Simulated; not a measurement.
The input:

```
crystal:
  lattice:
    - [-2.0952844456, 2.0952844456, 5.5719758606]
    - [2.0952844456, -2.0952844456, 5.5719758606]
    - [2.0952844456, 2.0952844456, -5.5719758606]
  atoms:
    - { symbol: Na, position: [0.0, 0.0, 0.0] }
    - { symbol: Ga, position: [0.3892807171, 0.3892807171, 0.0] }
    - { symbol: Ga, position: [0.6107192829, 0.6107192829, 0.0] }
    - { symbol: Ga, position: [0.75, 0.25, 0.5] }
    - { symbol: Ga, position: [0.25, 0.75, 0.5] }
basis:
  ecutwfc: 500
kpoints:
  mp_grid: { grid: [12, 12, 12] }
  band_path:
    path:
      - [[0.0, 0.0, 0.0], [0.0, 0.0, 0.5], [0.25, 0.25, 0.25], [0.0, 0.5, 0.0], [0.0, 0.0, 0.0], [0.5, 0.5, -0.5], [0.28535147, 0.71464853, -0.28535147]]
      - [[-0.28535147, 0.28535147, 0.28535147], [0.0, 0.0, 0.0]]
      - [[0.0, 0.0, 0.5], [-0.07070295, 0.07070295, 0.5]]
      - [[0.5, 0.5, -0.07070295], [0.5, 0.5, -0.5]]
    npoints: 14
hamiltonian:
  xc: r2scan
scf:
  occupations: { method: gaussian, width: 0.1 }
  n_extra_bands: 12
output:
  forces: true
  stress: true
  eigenvalues: true
  populations: true
  dos: { projected: true, de: 0.02, nscf_kmesh: { grid: [18, 18, 18] } }
  bader: true
  write_density: true
  write_potential: true
  elf: true
  volumetric_format: npy
```

Command:
```bash
dft run input.yaml --threads 1 --pin off --max-ram 2560MiB --backend cpu --events-out ev --progress --plain --runs-dir out
```

What will the band structure and density of states look like? The path is Γ–X–P–N–Γ–M–S|S0–Γ|X–R|G–M.

A metal: 2 bands cross the Fermi level along this path. At P the nearest levels lie 2.10 eV below and 0.59 eV above the Fermi level. The density of states at the Fermi level is about 0.91 per eV and cell (mean within 0.25 eV), or 0.18 per atom. By projected weight, the states within 0.3 eV of the Fermi level are Ga 4p (80 %) and Ga 4s (15 %).

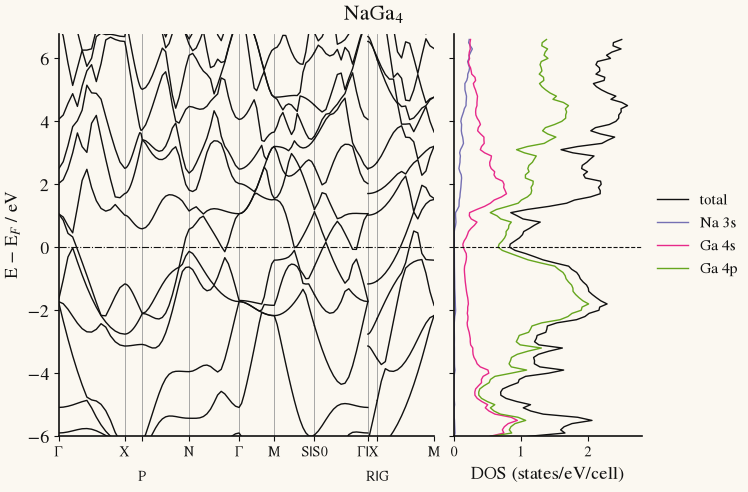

Band structure and density of states. Energies are counted from the Fermi level. The partial curves are projected on Löwdin-orthogonalised atomic shells.

Time and hardware: the r2SCAN single point behind this (5 atoms in its input) took 5.6 min of wall time on one thread of AMD EPYC 7R43 (Zen 3), with a peak memory of 1.9 GiB. The host was shared with other jobs. The program was a development build.
